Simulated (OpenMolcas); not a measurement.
**Run report: Co²⁺, multiconfigurational calculation**

System: Co²⁺, among 3 point charges of −3 e at 2.01 Å, trigonal planar (D3h), whose field is part of the energies.
Method: state-averaged CASSCF, active space 7 electrons in the shell 3d, basis ANO-RCC-VTZP, DKH2 scalar Hamiltonian, spin-orbit coupling by RASSI with atomic mean-field integrals (OpenMolcas).

Input file:
```
&GATEWAY
Coord
1

Co 0.0 0.0 0.0
Basis=ANO-RCC-VTZP
Group=NoSym
NoMove
AngMom=0.0 0.0 0.0
AMFI
XField
3 Angstrom 0
2.010000 0.000000 0.000000 -3.000000
-1.005000 1.740711 0.000000 -3.000000
-1.005000 -1.740711 0.000000 -3.000000
&SEWARD
&RASSCF
FileOrb=start.orb
Symmetry=1
Spin=4
nActEl=7 0 0
Inactive=9
Ras2=5
CIRoot=10 10 1
SDav=10
CIMx=300
Iter=120 100
PrWF=0.3
OrbListing=Nothing
MaxOrb=0
SupSym
1
15 10 11 12 13 14 27 28 29 30 31 32 33 34 35 36
>>> COPY $Project.JobIph JOB001
&RASSCF
FileOrb=start.orb
Symmetry=1
Spin=2
nActEl=7 0 0
Inactive=9
Ras2=5
CIRoot=40 40 1
SDav=40
CIMx=300
Iter=120 100
PrWF=0.3
OrbListing=Nothing
MaxOrb=0
SupSym
1
15 10 11 12 13 14 27 28 29 30 31 32 33 34 35 36
>>> COPY $Project.JobIph JOB002
&RASSI
NrOfJobIphs=2 10 40
1 2 3 4 5 6 7 8 9 10
1 2 3 4 5 6 7 8 9 10 11 12 13 14 15 16 17 18 19 20 21 22 23 24 25 26 27
28 29 30 31 32 33 34 35 36 37 38 39 40
IphNames
JOB001
JOB002
EJob
SpinOrbit
DIPRint=1.0
SOCoupling=1000.0
Subsets=2
Property=9
'ANGMOM' 1 'ANGMOM' 2 'ANGMOM' 3 'MLTPL  1' 1 'MLTPL  1' 2 'MLTPL  1' 3
'AMFI' 1 'AMFI' 2 'AMFI' 3
SOProperty=3
'ANGMOM' 1 'ANGMOM' 2 'ANGMOM' 3
```

The file start.orb holds starting orbitals from an earlier step. A driver script formed the levels outside the program, from RASSI's spin-orbit matrix and the active-space energies, averaged over the components of each term or state.

Run as:
```bash
OMP_NUM_THREADS=1 MOLCAS_MEM=1689 MOLCAS_PROJECT=a pymolcas a.inp > a.log  # once for each step of the input, in one work folder
```

Output (extracts):
```
--- SEWARD ---
Basis set label: CO.ANO-RCC...6S5P3D2F1G.

      Electronic valence basis set:
      ------------------
      Associated Effective Charge  27.000000 au
      Associated Actual Charge     27.000000 au
      Nuclear Model: Point charge

      Shell  nPrim  nBasis  Cartesian Spherical Contaminant
         s      21       6        X
         p      15       5        X
         d      10       3                 X
         f       6       2                 X
         g       4       1                 X
                  Relativistic Douglas-Kroll-Hess integrals:
                    - DKH order of Hamiltonian: 2
                    - DKH order of Properties : 0
                  Atomic mean-field integrals
--- RASSCF ---
Wave function specifications:
      -----------------------------

      Number of closed shell electrons          18
      Number of electrons in active shells       7
      Max number of holes in RAS1 space          0
      Max nr of electrons in RAS3 space          0
      Number of inactive orbitals                9
      Number of active orbitals                  5
      Number of secondary orbitals              45
      Spin quantum number                      1.5
      State symmetry                             1
Orbital specifications:
      -----------------------

      Symmetry species                           1
                                                 a
      Frozen orbitals                            0
      Inactive orbitals                          9
      Active orbitals                            5
      RAS1 orbitals                              0
      RAS2 orbitals                              5
      RAS3 orbitals                              0
      Secondary orbitals                        45
      Deleted orbitals                           0
      Number of basis functions                 59
      Number of CSFs                            10
      Number of root(s) required                10
      Iter CI   SX   CI       RASSCF       Energy    max ROT     max BLB   max BLB  Level Ln srch  Step   QN
          iter iter root      energy       change     param      element    value   shift minimum  type update
 Nr of preliminary CI iterations:   1
      Total energies have been shifted. Add                -1000.00 au
        1   1   12    0  -395.66927242    0.00E+00   1.07E-01*  10  27 1  2.73E-01*  0.02   0.00    SX    NO
        2   1   13    0  -395.69715227   -2.79E-02*  6.58E-02    9  23 1  2.29E-01*  0.28   0.00    SX    NO
        3   1   12    0  -395.71470099   -1.75E-02* -4.76E-02    8  22 1 -1.54E-01*  0.07   0.00    SX    NO
        4   1   13    0  -395.71937450   -4.67E-03*  4.28E-02    9  23 1  1.29E-01*  0.23   0.00    SX    NO
        5   1   12    0  -395.72486621   -5.49E-03* -1.72E-02    9  23 1 -1.03E-01*  0.10   0.57    LS   YES
        6   1   11    0  -395.73293373   -8.07E-03* -2.11E-03    8  22 1 -9.46E-03*  0.15   1.08    QN   YES
        7   1    9    0  -395.73298754   -5.38E-05* -3.68E-04    8  22 1 -5.48E-04*  0.15   1.06    QN   YES
        8   1    7    0  -395.73298810   -5.57E-07* -8.72E-05   11  28 1 -1.48E-04*  0.15   1.19    QN   YES
        9   1    5    0  -395.73298812   -2.86E-08* -7.13E-06   11  28 1 -1.89E-05   0.15   1.08    QN   YES
       10   1    5    0  -395.73298812   -5.29E-10   2.64E-06   12  29 1  4.35E-06   0.15   1.15    QN   YES
      Convergence after 10 iterations
       11   1    5    0  -395.73298812   -2.46E-11   2.64E-06   12  29 1  9.04E-07   0.15   1.15    QN   YES
      Natural orbitals and occupation numbers for root  1
      sym 1:   1.000000   1.964316   1.964316   1.035684   1.035684
      Natural orbitals and occupation numbers for root  2
      sym 1:   1.000000   1.124777   1.875223   1.875223   1.124777
      Natural orbitals and occupation numbers for root  3
      sym 1:   1.000000   1.124777   1.875223   1.875223   1.124777
::    RASSCF root number  1 Total energy:  -1395.79193312
::    RASSCF root number  2 Total energy:  -1395.78163401
::    RASSCF root number  3 Total energy:  -1395.78163401
::    RASSCF root number  4 Total energy:  -1395.75015325
::    RASSCF root number  5 Total energy:  -1395.75015325
::    RASSCF root number  6 Total energy:  -1395.74468931
::    RASSCF root number  7 Total energy:  -1395.74468931
::    RASSCF root number  8 Total energy:  -1395.68745360
::    RASSCF root number  9 Total energy:  -1395.68745360
::    RASSCF root number 10 Total energy:  -1395.61008779
--- RASSCF ---
Wave function specifications:
      -----------------------------

      Number of closed shell electrons          18
      Number of electrons in active shells       7
      Max number of holes in RAS1 space          0
      Max nr of electrons in RAS3 space          0
      Number of inactive orbitals                9
      Number of active orbitals                  5
      Number of secondary orbitals              45
      Spin quantum number                      0.5
      State symmetry                             1
Orbital specifications:
      -----------------------

      Symmetry species                           1
                                                 a
      Frozen orbitals                            0
      Inactive orbitals                          9
      Active orbitals                            5
      RAS1 orbitals                              0
      RAS2 orbitals                              5
      RAS3 orbitals                              0
      Secondary orbitals                        45
      Deleted orbitals                           0
      Number of basis functions                 59
      Number of CSFs                            40
      Number of root(s) required                40
      Iter CI   SX   CI       RASSCF       Energy    max ROT     max BLB   max BLB  Level Ln srch  Step   QN
          iter iter root      energy       change     param      element    value   shift minimum  type update
 Nr of preliminary CI iterations:   1
      Total energies have been shifted. Add                -1000.00 au
        1   1   11    0  -395.61169125    0.00E+00   6.50E-03   11  28 1 -1.20E-02*  0.15   0.00    SX    NO
        2   1   12    0  -395.61190427   -2.13E-04*  3.64E-03    7  23 1 -1.69E-02*  0.13   0.00    SX    NO
        3   1   12    0  -395.61194681   -4.25E-05*  3.60E-03    7  23 1  1.16E-02*  0.14   0.00    SX    NO
        4   1   12    0  -395.61197732   -3.05E-05*  3.05E-03    7  23 1 -1.07E-02*  0.13   0.00    SX    NO
        5   1   12    0  -395.61199852   -2.12E-05*  1.42E-03    7  23 1  9.27E-03*  0.14   0.53    LS   YES
        6   1    8    0  -395.61206969   -7.12E-05*  3.61E-05   11  28 1 -6.15E-05   0.13   1.01    QN   YES
        7   1    6    0  -395.61206970   -1.08E-08* -7.52E-06    7  23 1 -1.76E-05   0.13   1.13    QN   YES
        8   1    4    0  -395.61206970   -3.06E-10   3.69E-07    7  23 1 -1.82E-06   0.13   1.06    QN   YES
      Convergence after  8 iterations
        9   1    4    0  -395.61206970   -4.55E-12   3.69E-07   12  29 1  2.11E-07   0.13   1.06    QN   YES
      Natural orbitals and occupation numbers for root  1
      sym 1:   1.040398   1.919204   1.040398   1.080796   1.919204
      Natural orbitals and occupation numbers for root  2
      sym 1:   1.040398   1.919204   1.040398   1.080796   1.919204
      Natural orbitals and occupation numbers for root  3
      sym 1:   1.000000   2.000000   1.000000   1.500000   1.500000
::    RASSCF root number  1 Total energy:  -1395.70267752
::    RASSCF root number  2 Total energy:  -1395.70267752
::    RASSCF root number  3 Total energy:  -1395.69424201
::    RASSCF root number  4 Total energy:  -1395.69424201
::    RASSCF root number  5 Total energy:  -1395.69171711
::    RASSCF root number  6 Total energy:  -1395.69171711
::    RASSCF root number  7 Total energy:  -1395.68961967
::    RASSCF root number  8 Total energy:  -1395.68961967
::    RASSCF root number  9 Total energy:  -1395.68143468
::    RASSCF root number 10 Total energy:  -1395.68072749
::    RASSCF root number 11 Total energy:  -1395.68072749
::    RASSCF root number 12 Total energy:  -1395.67274845
::    RASSCF root number 13 Total energy:  -1395.67274845
::    RASSCF root number 14 Total energy:  -1395.67073764
::    RASSCF root number 15 Total energy:  -1395.65313412
::    RASSCF root number 16 Total energy:  -1395.65313412
::    RASSCF root number 17 Total energy:  -1395.64325691
::    RASSCF root number 18 Total energy:  -1395.64212974
::    RASSCF root number 19 Total energy:  -1395.64212974
::    RASSCF root number 20 Total energy:  -1395.64148494
::    RASSCF root number 21 Total energy:  -1395.64148494
::    RASSCF root number 22 Total energy:  -1395.62966133
::    RASSCF root number 23 Total energy:  -1395.62966133
::    RASSCF root number 24 Total energy:  -1395.62775432
::    RASSCF root number 25 Total energy:  -1395.62775432
::    RASSCF root number 26 Total energy:  -1395.62544125
::    RASSCF root number 27 Total energy:  -1395.61671496
::    RASSCF root number 28 Total energy:  -1395.61671496
::    RASSCF root number 29 Total energy:  -1395.57078973
::    RASSCF root number 30 Total energy:  -1395.57078973
--- RASSI ---
SPIN-FREE ENERGIES:
  (Shifted by EMIN (a.u.) =      -1395.7919331178)

 SF State       Relative EMIN(au)   Rel lowest level(eV)    D:o, cm**(-1)      L_eff

     1             0.0000000000        0.0000000000              0.0000         2.9
     2             0.0102991084        0.2802530158           2260.3930         2.8
     3             0.0102991084        0.2802530158           2260.3930         2.8
     4             0.0417798648        1.1368880392           9169.6204         3.0
     5             0.0417798665        1.1368880857           9169.6208         3.0
     6             0.0472438101        1.2855695649          10368.8178         3.0
     7             0.0472438101        1.2855695649          10368.8178         3.0
    11             0.0892555986        2.4287685672          19589.3396         4.3
    12             0.0892555986        2.4287685672          19589.3396         4.3
    13             0.0976911074        2.6583104574          21440.7198         5.0
    14             0.0976911074        2.6583104574          21440.7198         5.0
    15             0.1002160060        2.7270164462          21994.8710         4.1
    16             0.1002160060        2.7270164462          21994.8710         4.1
    17             0.1023134463        2.7840907041          22455.2059         3.8
    18             0.1023134471        2.7840907267          22455.2061         3.8
     8             0.1044795141        2.8430324140          22930.6029         1.4
     9             0.1044795150        2.8430324377          22930.6030         1.4
    19             0.1104984404        3.0068157409          24251.6045         3.4
    20             0.1112056241        3.0260591905          24406.8134         2.5
    21             0.1112056241        3.0260591905          24406.8134         2.5
    22             0.1191846649        3.2431799517          26158.0104         3.5
    23             0.1191846649        3.2431799517          26158.0104         3.5
    24             0.1211954762        3.2978969152          26599.3325         1.8
    25             0.1387989947        3.7769130563          30462.8582         4.7
    26             0.1387989947        3.7769130563          30462.8582         4.7
    27             0.1486762030        4.0456855844          32630.6548         2.8
    28             0.1498033738        4.0763574641          32878.0402         3.5
    29             0.1498033738        4.0763574641          32878.0402         3.5
    30             0.1504481806        4.0939035525          33019.5590         4.8
    31             0.1504481806        4.0939035525          33019.5590         4.8
    32             0.1622717918        4.4156404026          35614.5417         4.5
    33             0.1622717926        4.4156404257          35614.5419         4.5
    34             0.1641787979        4.4675326841          36033.0812         4.1
    35             0.1641787979        4.4675326841          36033.0812         4.1
    36             0.1664918696        4.5304745705          36540.7417         4.4
    37             0.1752181600        4.7679290288          38455.9411         1.7
    38             0.1752181600        4.7679290288          38455.9411         1.7
    10             0.1818453310        4.9482635396          39910.4370         1.2
    39             0.2211433892        6.0176181799          48535.3638         3.2
    40             0.2211433892        6.0176181799          48535.3638         3.2
Eigenvalues of complex Hamiltonian:
   -----------------------------------
  (Shifted by EMIN (a.u.) =      -1395.7919331178)

 SO State       Relative EMIN(au)   Rel lowest level(eV)    D:o, cm**(-1)     J-value

     1            -0.0012005893        0.0000000000              0.0000         3.9
     2            -0.0012005893        0.0000000000              0.0000         3.9
     3            -0.0006030663        0.0162594303            131.1411         3.4
     4            -0.0006030663        0.0162594303            131.1411         3.4
     5             0.0087980206        0.2720760357           2194.4412         3.0
     6             0.0087980206        0.2720760357           2194.4412         3.0
     7             0.0100207412        0.3053479607           2462.7974         2.9
     8             0.0100207412        0.3053479607           2462.7974         2.9
     9             0.0108031914        0.3266395149           2634.5254         3.1
    10             0.0108031914        0.3266395149           2634.5254         3.1
    11             0.0120918743        0.3617063624           2917.3586         2.4
    12             0.0120918743        0.3617063624           2917.3586         2.4
    13             0.0385236900        1.0809527093           8718.4716         2.9
    14             0.0385236900        1.0809527093           8718.4716         2.9
    15             0.0403908793        1.1317615169           9128.2722         3.1
    16             0.0403908793        1.1317615169           9128.2722         3.1
    17             0.0423595716        1.1853323653           9560.3503         3.0
    18             0.0423595716        1.1853323653           9560.3503         3.0
    19             0.0431249199        1.2061585526           9728.3248         1.7
    20             0.0431249199        1.2061585526           9728.3248         1.7
    21             0.0443872615        1.2405086162          10005.3767         2.5
    22             0.0443872615        1.2405086162          10005.3767         2.5
    23             0.0462561359        1.2913632801          10415.5473         1.7
    24             0.0462561359        1.2913632801          10415.5473         1.7
    25             0.0489101956        1.3635839246          10998.0461         1.7
    26             0.0489101956        1.3635839246          10998.0461         1.7
    27             0.0512407074        1.4270003800          11509.5343         1.3
    28             0.0512407074        1.4270003800          11509.5343         1.3
    29             0.0881045864        2.4301176303          19600.2205         2.4
    30             0.0881045864        2.4301176303          19600.2205         2.4
    31             0.0887936498        2.4488680007          19751.4525         2.6
    32             0.0887936498        2.4488680007          19751.4525         2.6
    33             0.0965008881        2.6585926402          21442.9958         1.9
    34             0.0965008881        2.6585926402          21442.9958         1.9
    35             0.0985030080        2.7130730964          21882.4103         3.5
    36             0.0985030080        2.7130730964          21882.4103         3.5
    37             0.0999832738        2.7533531817          22207.2911         1.7
    38             0.0999832738        2.7533531817          22207.2911         1.7
    39             0.1006052816        2.7702788761          22343.8060         3.4
    40             0.1006052816        2.7702788761          22343.8060         3.4
    41             0.1014949666        2.7944884373          22539.0693         2.8
Weights of the five most important spin-orbit-free states for each spin-orbit state.

 SO State  Total energy (au)           Spin-free states, spin, and weights
 -------------------------------------------------------------------------------------------------------
    1        -0.001201       1 1.5  0.9208    2 1.5  0.0388    3 1.5  0.0388   19 0.5  0.0012   23 0.5  0.0001
    2        -0.001201       1 1.5  0.9208    2 1.5  0.0388    3 1.5  0.0388   19 0.5  0.0012   23 0.5  0.0001
    3        -0.000603       1 1.5  0.9504    3 1.5  0.0243    2 1.5  0.0243   22 0.5  0.0003   23 0.5  0.0003
    4        -0.000603       1 1.5  0.9504    3 1.5  0.0243    2 1.5  0.0243   22 0.5  0.0003   23 0.5  0.0003
    5         0.008798       3 1.5  0.4972    2 1.5  0.4972    4 1.5  0.0023    5 1.5  0.0023   18 0.5  0.0005
    6         0.008798       3 1.5  0.4972    2 1.5  0.4972    4 1.5  0.0023    5 1.5  0.0023   18 0.5  0.0005
    7         0.010021       3 1.5  0.4720    2 1.5  0.4720    1 1.5  0.0489    4 1.5  0.0026    5 1.5  0.0026
    8         0.010021       3 1.5  0.4720    2 1.5  0.4720    1 1.5  0.0489    4 1.5  0.0026    5 1.5  0.0026
    9         0.010803       2 1.5  0.4893    3 1.5  0.4893    1 1.5  0.0170    4 1.5  0.0015    5 1.5  0.0015
   10         0.010803       2 1.5  0.4893    3 1.5  0.4893    1 1.5  0.0170    4 1.5  0.0015    5 1.5  0.0015
   11         0.012092       2 1.5  0.4689    3 1.5  0.4689    1 1.5  0.0605   27 0.5  0.0006    4 1.5  0.0003
   12         0.012092       2 1.5  0.4689    3 1.5  0.4689    1 1.5  0.0605   27 0.5  0.0006    4 1.5  0.0003
```

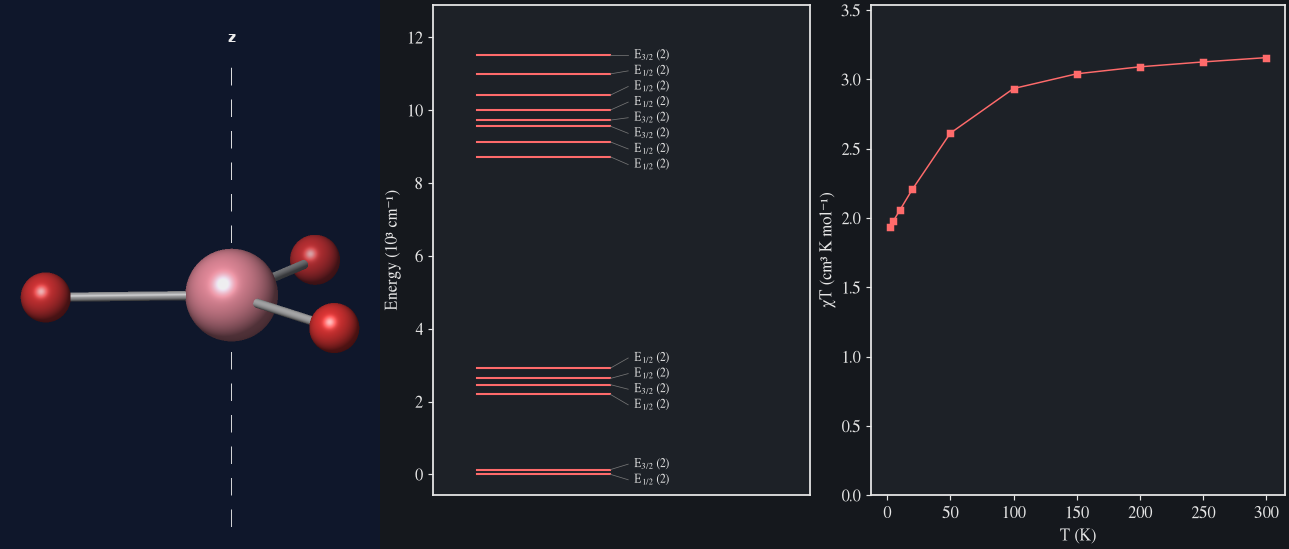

**Figure 1.** Co²⁺ (3d⁷) among 3 point charges of −3 e at 2.01 Å, arranged as: trigonal planar (D3h), with its levels and susceptibility. Labels give the representation in O, Td, D4 or D3 as the site allows (double group for half-integer spin) where it could be assigned and, in brackets, the degeneracy; spin-free states, where drawn, share the zero of the spin-orbit levels. Powder susceptibility by Van Vleck's formula. The ground level is E₁/₂, a Kramers doublet, 100 % from states of spin multiplicity 4. Its principal g values are 1.97, 5.34 and 5.34, easy-plane. The next level lies at 131 cm⁻¹ (E₃/₂). χT is 1.93 cm³ K mol⁻¹ at 2 K and 3.16 at 300 K, an effective moment of 5.03 μB.

Key numbers:

- outcome: converged
- energy of the lowest spin-free term: −1395.79193 hartree
- energy of the lowest spin-orbit level: −1395.79313 hartree
- largest spread among components of a term: 0.0 cm⁻¹
- hardware: 1 thread of Arm Neoverse V1, 24 GiB of memory available, shared host
- wall time: 11 s

Remarks:

Without dynamic correlation the splittings between terms come out too large, often by 20 to 50 %. Caveats: point charges lack covalency, field too small at true ligand charges; small active space favours high spin, ground spin may be wrong.
